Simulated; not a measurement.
# ε₂ of BaTiO₃: r²SCAN, LDA and PBEsol compared

BaTiO₃ (space group P4mm, No. 99), a = 4.000 Å and c = 4.018 Å. The same cell was run with r²SCAN, LDA and PBEsol on 8 × 8 × 8 k-points with the bands interpolated in between, for independent particles. The plot shows ε₂ for a field across the optic axis.

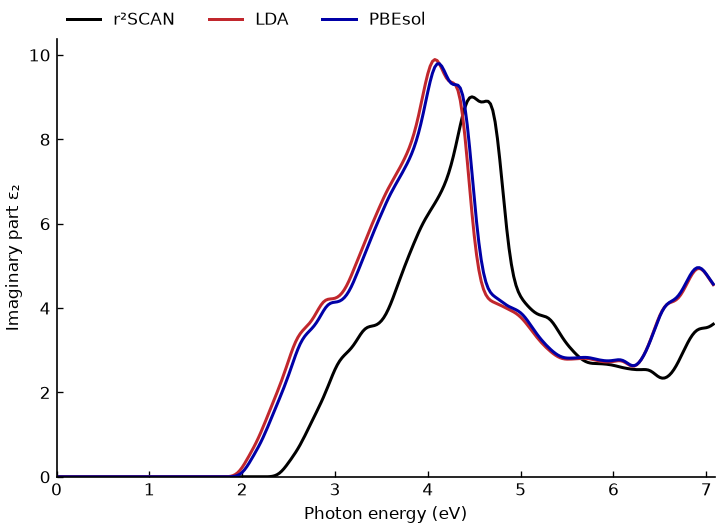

| functional | smallest vertical gap (eV) | ε∞, field across the optic axis | one peak of ε₂ (eV) |
| --- | --- | --- | --- |
| r²SCAN | 2.44 | 5.94 | 4.5 |
| LDA | 2.00 | 6.88 | 4.1 |
| PBEsol | 2.04 | 6.81 | 4.1 |

r²SCAN opens the widest vertical gap, 2.44 eV, 0.44 eV more than LDA, and has the lowest ε∞. Moved up by 0.40 eV, the curve of LDA stays within 11 % of the tallest peak from that of r²SCAN. Excitons are missing, so measured absorption is stronger near its onset. Local fields are left out. With r²SCAN the smallest gap of all, 2.19 eV, is indirect; the weak absorption that sets in there needs phonons and is missing here. All of these functionals as a rule give too small a gap.

Values given without a source come from calculations.

What the underlying runs cost (SCF, optical response and bands, BaTiO3, 5 atoms, k-mesh 6×6×6, dense mesh 8×8×8), all on 4 threads of Intel Xeon at 2.50GHz (Skylake/Cascade Lake), shared host:

| level | cutoff | wall time |
| --- | --- | --- |
| PBEsol | 420 eV | 60 s |
| LDA | 420 eV | 64 s |
| r2SCAN | 500 eV | 99 s |
